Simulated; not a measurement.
## Ti$_{12}$H$_{14}$N$_{17}$: geometry relaxation (part 1 of 7)

System: Ti$_{12}$H$_{14}$N$_{17}$ (slab, 43 atoms in the cell).
Method: DFT PBE+D3(BJ), scalar-relativistic, plane waves, PAW, spin-polarised.

The structure derives from an entry of the Crystallography Open Database. The input holds or restrains some coordinates. Forces given for the steps count only the free coordinates. It belongs to a series of runs on one base structure; here: 1 NH2 a cell, anchor, over a hollow H-H-H site.

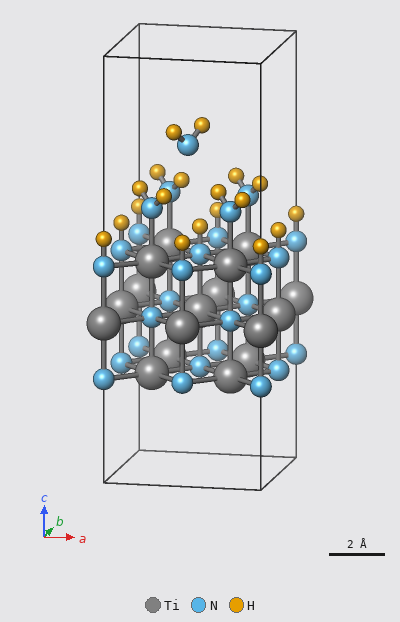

The starting structure (ball-and-stick view of the cell of the calculation, with the vacuum cut short, seen slightly off an axis). An atom can appear more than once, as a periodic image.

## Input file
```yaml
crystal:
  lattice:
    - [5.9476498272, 0.0, 0.0]
    - [0.0, 5.9476498272, 0.0]
    - [0.0, 0.0, 25.6498962464]
  atoms:
    - { symbol: Ti, position: [0.25, 0.25, 0.3118920998] }
    - { symbol: Ti, position: [0.25, 0.75, 0.3118920998] }
    - { symbol: Ti, position: [0.75, 0.25, 0.3118920998] }
    - { symbol: Ti, position: [0.75, 0.75, 0.3118920998] }
    - { symbol: "N", position: [0.5, 0.5, 0.3118920998] }
    - { symbol: "N", position: [0.5, 0.0, 0.3118920998] }
    - { symbol: "N", position: [0.0, 0.5, 0.3118920998] }
    - { symbol: "N", position: [0.0, 0.0, 0.3118920998] }
    - { symbol: Ti, position: [0.5, 0.5, 0.3938733968] }
    - { symbol: Ti, position: [0.5, 0.0, 0.3938733968] }
    - { symbol: Ti, position: [0.0, 0.5, 0.3938733968] }
    - { symbol: Ti, position: [0.0, 0.0, 0.3938733968] }
    - { symbol: "N", position: [0.75, 0.75, 0.3938733968] }
    - { symbol: "N", position: [0.75, 0.25, 0.3938733968] }
    - { symbol: "N", position: [0.25, 0.75, 0.3938733968] }
    - { symbol: "N", position: [0.25, 0.25, 0.3938733968] }
    - { symbol: Ti, position: [0.75, 0.75, 0.4758008364] }
    - { symbol: Ti, position: [0.75, 0.25, 0.4758008364] }
    - { symbol: Ti, position: [0.25, 0.75, 0.4758008364] }
    - { symbol: Ti, position: [0.25, 0.25, 0.4758008364] }
    - { symbol: "N", position: [0.0, 0.0, 0.4776396078] }
    - { symbol: "N", position: [0.0, 0.5, 0.4776396078] }
    - { symbol: "N", position: [0.5, 0.0, 0.4776396078] }
    - { symbol: "N", position: [0.5, 0.5, 0.4776396078] }
    - { symbol: "N", position: [0.75, 0.75, 0.5544090293] }
    - { symbol: "N", position: [0.75, 0.25, 0.5544090293] }
    - { symbol: "N", position: [0.25, 0.75, 0.5544090293] }
    - { symbol: "N", position: [0.25, 0.25, 0.5544090293] }
    - { symbol: H, position: [0.6515719236, 0.8483149807, 0.5775428926] }
    - { symbol: H, position: [0.6515719236, 0.3483149807, 0.5775428926] }
    - { symbol: H, position: [0.1515719236, 0.8483149807, 0.5775428926] }
    - { symbol: H, position: [0.1515719236, 0.3483149807, 0.5775428926] }
    - { symbol: H, position: [0.8484280764, 0.6516850193, 0.5775428926] }
    - { symbol: H, position: [0.8484280764, 0.1516850193, 0.5775428926] }
    - { symbol: H, position: [0.3484280764, 0.6516850193, 0.5775428926] }
    - { symbol: H, position: [0.3484280764, 0.1516850193, 0.5775428926] }
    - { symbol: H, position: [0.0, 0.0, 0.5181141578] }
    - { symbol: H, position: [0.0, 0.5, 0.5181141578] }
    - { symbol: H, position: [0.5, 0.0, 0.5181141578] }
    - { symbol: H, position: [0.5, 0.5, 0.5181141578] }
    - { symbol: "N", position: [0.4494760255, 0.3838950064, 0.6430402335], spin: 1.0 }
    - { symbol: H, position: [0.5119222669, 0.5057939078, 0.6669721558] }
    - { symbol: H, position: [0.3870297841, 0.2619961051, 0.6669721558] }
basis:
  ecutwfc: 420
kpoints:
  mp_grid: { grid: [3, 3, 1] }
hamiltonian:
  xc: pbe
  dispersion: d3bj
scf:
  occupations: { method: gaussian, width: 0.1 }
output:
  forces: true
  eigenvalues: true
  populations: true
  write_density: true
  write_potential: true
  elf: true
  volumetric_format: npy
magnetization:
  spin_polarized: true
relax:
  adjacent_minimum: "off"
  f_tol: 0.04
  max_steps: 100
  constraints: [{ sites: [0, 1, 2, 3, 4, 5, 6, 7, 8, 9, 10, 11, 12, 13, 14, 15] }]
efield:
  axis: 3
  dipole_correction: true
  ramp_width: 0.04
```

Hardware: 8 threads of Intel Xeon (Granite Rapids), 32 GiB of memory available, shared host.

Launched with:
```bash
dft run input.yaml --threads 8 --pin off --max-ram 20480MiB --backend cpu --events-out ev --progress --plain --runs-dir out
```

## Output
```
Engine: dft, x86_64-unknown-linux-gnu
Pseudopotentials: kind: paw
Pseudopotential: Ti, paw, valence charge 12, recommended cutoff 420 eV (normal), Ti.paw
Pseudopotential: N, paw, valence charge 5, recommended cutoff 420 eV (normal), N.paw
Pseudopotential: H, paw, valence charge 1, recommended cutoff 420 eV (normal), H.paw
Functional definition: PBE
  parameter kappa = 0.804
  parameter beta = 0.06672455060314922
  exchange = pbe_x(kappa = kappa, mu = beta*pi^2/3)
  correlation = pbe_c(beta = beta)
Crystal: 43 atoms, lattice volume = 907.353 Å³
Basis set: ecut = 420 eV, 17661 PW (Γ), exchange–correlation on 80×80×360 points (8 copies of the dense FFT grid, shifted against one another)
Bands: 165, of which v1, the nominal top of the filled ones, is band 122 counted from 1 (121 counted from 0)
Symmetry: 1 space group operations
k-points: 5 of 9 (time reversal used)
Non-local potential: Ti, projectors of the file, l = 0: 3, l = 1: 2, l = 2: 3, l = 3: 1
Non-local potential: N, projectors of the file, l = 0: 2, l = 1: 2, l = 2: 1
Non-local potential: H, projectors of the file, l = 0: 2, l = 1: 1
PAW form: soft (Blöchl's): semilocal exchange-correlation on the pseudo side does not see the compensation charge
PAW one-centre angular grid: Ti, 590 points (default); XC on 64 Gauss nodes
PAW one-centre angular grid: N, 110 points (default); XC on 64 Gauss nodes
PAW one-centre angular grid: H, 110 points (default); XC on 64 Gauss nodes
Starting moments: Σ|m| = 1 μB on 1 of 43 sites
Initial wavefunctions: pseudopotential atomic-orbital guess
Functional: x = pbe(κ = 0.804, μ = 0.2195149727645171), c = pbe(β = 0.06672455060314922)
SCF iter   1: F=—  HF=-36829.805905 eV  |F-HF|=—  |Δ(HF+E_count)|=         —  Δρ=6.13e-2 (↑6.01e-2 ↓6.13e-2)  dr2=1.86e2  dr2_m=2.04e-1  M=0.725 μB ∫|m|=0.819 μB  β_m=1.00  ethr=3.10e-3  p=-0.000 e·Å  D=-2.26e-6 V/Å  ΔV_dip=0.00 eV  dr2_dipole=5.33e-1  V_vac-E_F(+/−)=7.83/7.83 eV  ⟨swp⟩=7.0  Hψ=8352  notcnv=0  defer=11
Mixer restart at iter 1: flushing history
efield: sawtooth ramp at fractional position 0.9694 (placed from the atoms, in the widest stretch of the axis that holds none; the zero of the levels goes with the place), width 0.0400; the density the first Hamiltonian is built on has a dipole p = -0.000 e·Å; the dipole correction subtracts the counter field D = -2.26e-6 V/Å, which shifts the + side's vacuum level by +0.00 eV against the − side's; the planar-averaged density in the ramp window peaks in size at 5.8e-6 e/Å³
preconditioner: auto → LDOS  [metal: Δε(μ)=0.094 eV  Ē_g=11.385 eV  σ=0.100 eV  W_gap=0.45  n_scr=148 (ndim 8)  ℏωp=14.9 eV  f_vac=0.569  D(μ)=14.52/eV (n_scr^D=84)]
spin=Collinear: LDOS preconditioning applied to the charge; magnetization (m = ρ↑ − ρ↓) channel mixes plain (no charge-response kernel on spin).
SCF iter   2: F=—  HF=-36796.412031 eV  |F-HF|=—  |Δ(HF+E_count)|=    3.34e1  Δρ=2.64e-2 (↑2.59e-2 ↓2.64e-2)  dr2=3.82e1  dr2_m=4.94e-2  M=0.995 μB ∫|m|=1.062 μB  β_m=0.30  ethr=3.10e-3  p=-0.318 e·Å  D=-6.35e-2 V/Å  ΔV_dip=1.63 eV  dr2_dipole=1.92e-3  V_vac-E_F(+/−)=6.57/4.95 eV  ⟨swp⟩=3.7  Hψ=3553  notcnv=0  defer=334  κ⁻¹=1.0e0(r=1)
preconditioner: auto → Resta (q_TF=auto, 2.190 Å⁻¹)  ε∞=3.2  [insulator: Δε(μ)=0.123 eV  Ē_g=9.967 eV  σ=0.100 eV  W_gap=0.56  n_scr=148 (ndim 8)  ℏωp=14.9 eV  f_vac=0.578  D(μ)=7.74/eV (n_scr^D=30)  ε∞_Penn≈3.2  vacuum switching on, ρ_ref=7.2e-3 e/Å³]
spin=Collinear: Resta preconditioning applied to the charge; magnetization (m = ρ↑ − ρ↓) channel mixes plain (no charge-response kernel on spin).
density mixer auto → broyden: gapped, with many states about μ (density of states about μ 0.99 of a free-electron gas's, 148 screened modes)
SCF iter   3: F=—  HF=-36790.718408 eV  |F-HF|=—  |Δ(HF+E_count)|=    5.69e0  Δρ=1.46e-2 (↑1.46e-2 ↓1.46e-2)  dr2=9.42e0  dr2_m=1.93e-2  M=0.996 μB ∫|m|=1.084 μB  β_m=0.50  ethr=3.10e-3  p=-0.379 e·Å  D=-7.56e-2 V/Å  ΔV_dip=1.94 eV  dr2_dipole=2.94e0  V_vac-E_F(+/−)=4.62/2.69 eV  ⟨swp⟩=4.5  Hψ=3800  notcnv=0  defer=338  κ⁻¹=6.2e-2(r=2)
SCF iter   4: F=—  HF=-36790.405646 eV  |F-HF|=—  |Δ(HF+E_count)|=   3.13e-1  Δρ=1.22e-2 (↑1.22e-2 ↓1.22e-2)  dr2=1.56e1  dr2_m=4.31e-2  M=0.719 μB ∫|m|=0.831 μB  β_m=1.00  ethr=3.10e-3  p=-0.085 e·Å  D=-1.70e-2 V/Å  ΔV_dip=0.44 eV  dr2_dipole=3.71e0  V_vac-E_F(+/−)=3.79/3.35 eV  ⟨swp⟩=3.1  Hψ=2033  notcnv=0  defer=333  κ⁻¹=2.7e-2(r=3)
SCF iter   5: F=—  HF=-36790.043041 eV  |F-HF|=—  |Δ(HF+E_count)|=   3.63e-1  Δρ=9.00e-3 (↑8.00e-3 ↓9.00e-3)  dr2=2.49e0  dr2_m=3.86e-2  M=0.583 μB ∫|m|=0.699 μB  β_m=1.00  ethr=3.10e-3  p=-0.127 e·Å  D=-2.52e-2 V/Å  ΔV_dip=0.65 eV  dr2_dipole=3.85e-1  V_vac-E_F(+/−)=3.76/3.11 eV  ⟨swp⟩=2.2  Hψ=1917  notcnv=0  defer=337  κ⁻¹=1.9e-2(r=4)
SCF iter   6: F=—  HF=-36790.132403 eV  |F-HF|=—  |Δ(HF+E_count)|=   8.94e-2  Δρ=7.20e-3 (↑5.79e-3 ↓7.20e-3)  dr2=2.14e0  dr2_m=2.98e-2  M=0.461 μB ∫|m|=0.575 μB  β_m=1.00  ethr=1.03e-3  p=-0.173 e·Å  D=-3.44e-2 V/Å  ΔV_dip=0.88 eV  dr2_dipole=7.10e-1  V_vac-E_F(+/−)=3.82/2.94 eV  ⟨swp⟩=2.0  Hψ=1910  notcnv=0  defer=337  κ⁻¹=1.5e-3(r=5)
SCF iter   7: F=—  HF=-36790.348996 eV  |F-HF|=—  |Δ(HF+E_count)|=         —  Δρ=4.42e-3 (↑4.38e-3 ↓4.42e-3)  dr2=6.66e-1  dr2_m=5.67e-4  M=0.515 μB ∫|m|=0.592 μB  β_m=1.00  ethr=8.82e-4  p=-0.305 e·Å  D=-6.09e-2 V/Å  ΔV_dip=1.56 eV  dr2_dipole=9.21e-2  V_vac-E_F(+/−)=4.34/2.77 eV  ⟨swp⟩=2.2  Hψ=2057  notcnv=0  defer=333  κ⁻¹=1.5e-3(r=5)
SCF iter   8: F=—  HF=-36790.378447 eV  |F-HF|=—  |Δ(HF+E_count)|=   2.95e-2  Δρ=2.67e-3 (↑2.56e-3 ↓2.67e-3)  dr2=4.16e-1  dr2_m=2.93e-4  M=0.457 μB ∫|m|=0.532 μB  β_m=1.00  ethr=2.74e-4  p=-0.335 e·Å  D=-6.67e-2 V/Å  ΔV_dip=1.71 eV  dr2_dipole=1.29e-1  V_vac-E_F(+/−)=4.34/2.63 eV  ⟨swp⟩=1.8  Hψ=1917  notcnv=0  defer=334  κ⁻¹=3.0e-4(r=6)
SCF iter   9: F=—  HF=-36790.379229 eV  |F-HF|=—  |Δ(HF+E_count)|=   7.82e-4  Δρ=3.84e-3 (↑1.88e-3 ↓3.84e-3)  dr2=6.68e-1  dr2_m=2.30e-2  M=0.705 μB ∫|m|=0.764 μB  β_m=1.00  ethr=1.71e-4  p=-0.435 e·Å  D=-8.67e-2 V/Å  ΔV_dip=2.22 eV  dr2_dipole=1.91e-1  V_vac-E_F(+/−)=4.66/2.43 eV  ⟨swp⟩=2.0  Hψ=2232  notcnv=0  defer=336  κ⁻¹=2.9e-4(r=7)
SCF iter  10: F=—  HF=-36790.362765 eV  |F-HF|=—  |Δ(HF+E_count)|=   1.65e-2  Δρ=2.13e-3 (↑6.98e-4 ↓2.13e-3)  dr2=1.94e-1  dr2_m=7.71e-3  M=0.629 μB ∫|m|=0.695 μB  β_m=1.00  ethr=1.71e-4  p=-0.429 e·Å  D=-8.56e-2 V/Å  ΔV_dip=2.20 eV  dr2_dipole=7.85e-2  V_vac-E_F(+/−)=4.51/2.31 eV  ⟨swp⟩=1.0  Hψ=1875  notcnv=0  defer=338  κ⁻¹=2.5e-5(r=8)
SCF iter  11: F=—  HF=-36790.384975 eV  |F-HF|=—  |Δ(HF+E_count)|=   2.22e-2  Δρ=3.20e-4 (↑3.08e-4 ↓3.20e-4)  dr2=2.71e-3  dr2_m=5.77e-5  M=0.564 μB ∫|m|=0.643 μB  β_m=1.00  ethr=8.00e-5  p=-0.381 e·Å  D=-7.59e-2 V/Å  ΔV_dip=1.95 eV  dr2_dipole=3.15e-7  V_vac-E_F(+/−)=4.27/2.32 eV  ⟨swp⟩=2.1  Hψ=2239  notcnv=0  defer=337  κ⁻¹=4.6e-6(r=8)
SCF iter  12: F=—  HF=-36790.385536 eV  |F-HF|=—  |Δ(HF+E_count)|=   5.62e-4  Δρ=2.40e-4 (↑2.23e-4 ↓2.40e-4)  dr2=2.19e-3  dr2_m=3.69e-5  M=0.564 μB ∫|m|=0.642 μB  β_m=1.00  ethr=1.11e-6  p=-0.378 e·Å  D=-7.53e-2 V/Å  ΔV_dip=1.93 eV  dr2_dipole=3.42e-4  V_vac-E_F(+/−)=4.25/2.32 eV  ⟨swp⟩=2.3  Hψ=2466  notcnv=0  defer=336  κ⁻¹=5.3e-6(r=8)
SCF iter  13: F=—  HF=-36790.386025 eV  |F-HF|=—  |Δ(HF+E_count)|=   4.89e-4  Δρ=1.36e-4 (↑1.01e-4 ↓1.36e-4)  dr2=6.51e-4  dr2_m=1.22e-5  M=0.573 μB ∫|m|=0.651 μB  β_m=1.00  ethr=9.00e-7  p=-0.377 e·Å  D=-7.53e-2 V/Å  ΔV_dip=1.93 eV  dr2_dipole=7.97e-5  V_vac-E_F(+/−)=4.23/2.30 eV  ⟨swp⟩=2.0  Hψ=2185  notcnv=0  defer=336  κ⁻¹=3.0e-5(r=8)
SCF iter  14: F=—  HF=-36790.386257 eV  |F-HF|=—  |Δ(HF+E_count)|=   2.32e-4  Δρ=5.41e-5 (↑4.56e-5 ↓5.41e-5)  dr2=1.30e-4  dr2_m=1.83e-6  M=0.571 μB ∫|m|=0.650 μB  β_m=1.00  ethr=2.68e-7  p=-0.374 e·Å  D=-7.45e-2 V/Å  ΔV_dip=1.91 eV  dr2_dipole=2.35e-5  V_vac-E_F(+/−)=4.21/2.30 eV  ⟨swp⟩=2.0  Hψ=2214  notcnv=0  defer=336  κ⁻¹=5.5e-5(r=8)
SCF iter  15: F=—  HF=-36790.386285 eV  |F-HF|=—  |Δ(HF+E_count)|=   2.81e-5  Δρ=3.51e-5 (↑2.61e-5 ↓3.51e-5)  dr2=5.53e-5  dr2_m=1.78e-6  M=0.571 μB ∫|m|=0.649 μB  β_m=1.00  ethr=5.37e-8  p=-0.373 e·Å  D=-7.43e-2 V/Å  ΔV_dip=1.91 eV  dr2_dipole=3.83e-6  V_vac-E_F(+/−)=4.21/2.30 eV  ⟨swp⟩=2.0  Hψ=2347  notcnv=0  defer=336  κ⁻¹=1.1e-5(r=8)
SCF iter  16: F=—  HF=-36790.386290 eV  |F-HF|=—  |Δ(HF+E_count)|=   4.47e-6  Δρ=1.94e-5 (↑1.88e-5 ↓1.94e-5)  dr2=1.95e-5  dr2_m=1.49e-8  M=0.570 μB ∫|m|=0.648 μB  β_m=1.00  ethr=2.28e-8  p=-0.372 e·Å  D=-7.42e-2 V/Å  ΔV_dip=1.90 eV  dr2_dipole=3.91e-6  V_vac-E_F(+/−)=4.20/2.30 eV  ⟨swp⟩=2.0  Hψ=1831  notcnv=0  defer=336  κ⁻¹=4.3e-6(r=8)
SCF iter  17: F=—  HF=-36790.386293 eV  |F-HF|=—  |Δ(HF+E_count)|=   3.96e-6  Δρ=1.95e-5 (↑1.35e-5 ↓1.95e-5)  dr2=2.24e-5  dr2_m=6.26e-7  M=0.570 μB ∫|m|=0.649 μB  β_m=1.00  ethr=8.03e-9  p=-0.373 e·Å  D=-7.43e-2 V/Å  ΔV_dip=1.91 eV  dr2_dipole=6.12e-6  V_vac-E_F(+/−)=4.20/2.29 eV  ⟨swp⟩=30.0  Hψ=20082  notcnv=0  κ⁻¹=5.7e-6(r=8)
SCF iter  18: F=—  HF=-36790.386296 eV  |F-HF|=—  |Δ(HF+E_count)|=   2.77e-6  Δρ=3.36e-5 (↑6.93e-6 ↓3.36e-5)  dr2=4.39e-5  dr2_m=2.06e-6  M=0.568 μB ∫|m|=0.646 μB  β_m=1.00  ethr=8.03e-9  p=-0.373 e·Å  D=-7.43e-2 V/Å  ΔV_dip=1.91 eV  dr2_dipole=1.70e-5  V_vac-E_F(+/−)=4.20/2.29 eV  ⟨swp⟩=15.1  Hψ=12051  notcnv=0  κ⁻¹=7.0e-6(r=8)
SCF iter  19: F=—  HF=-36790.386296 eV  |F-HF|=—  |Δ(HF+E_count)|=   4.88e-8  Δρ=1.59e-5 (↑3.49e-6 ↓1.59e-5)  dr2=9.96e-6  dr2_m=4.67e-7  M=0.569 μB ∫|m|=0.647 μB  β_m=1.00  ethr=8.03e-9  p=-0.373 e·Å  D=-7.44e-2 V/Å  ΔV_dip=1.91 eV  dr2_dipole=3.66e-6  V_vac-E_F(+/−)=4.20/2.29 eV  ⟨swp⟩=10.8  Hψ=11334  notcnv=0  κ⁻¹=1.6e-4(r=8)
SCF iter  20: F=-36790.386291 eV  HF=-36790.386296 eV  |F-HF|=4.90e-6  |Δ(HF+E_count)|=   5.21e-9  Δρ=1.03e-5 (↑2.15e-6 ↓1.03e-5)  dr2=4.21e-6  dr2_m=2.02e-7  M=0.569 μB ∫|m|=0.647 μB  ethr=4.10e-9  p=-0.373 e·Å  D=-7.44e-2 V/Å  ΔV_dip=1.91 eV  dr2_dipole=1.28e-6  V_vac-E_F(+/−)=4.20/2.29 eV  ⟨swp⟩=10.6  Hψ=9790  notcnv=0
SCF 1 converged in 20 iterations: F = -36790.386291 eV  dr2 = 4.21e-6
  greatest PAW one-centre occupation: 0.999 electrons in one spin orbital (limit 2), on the Ti atom at site 18 (counted from 0), in its partial waves of l = 0
relax step   1: F+E_penalty+E_count = -36790.38629130 eV  Δ(F+E_penalty+E_count) = +0.000e0 eV  max|allowed force component| = 1.383e0 eV/Å  Δτ_max = 0.0000 Å  (20 SCF iters, dr2 threshold 4.00e-5 eV, accepted)
Initial density: handed on by an earlier stage of this run
Starting moments: Σ|m| = 1 μB on 1 of 43 sites; this step starts from the density that it was given
Initial wavefunctions: those handed on with the density
iter 1 solved again at ethr=2.32e-4 eV; its pass at ethr=3.10e-3 eV (dr2=5.64e-1 eV) is discarded
```

Time and hardware: the PBE+D3(BJ) relaxation behind this (43 atoms in its input) took 9.7 min on 8 threads of Intel Xeon 6975P-C (Granite Rapids). The machine was shared, so the time is rough. The program was a development build.
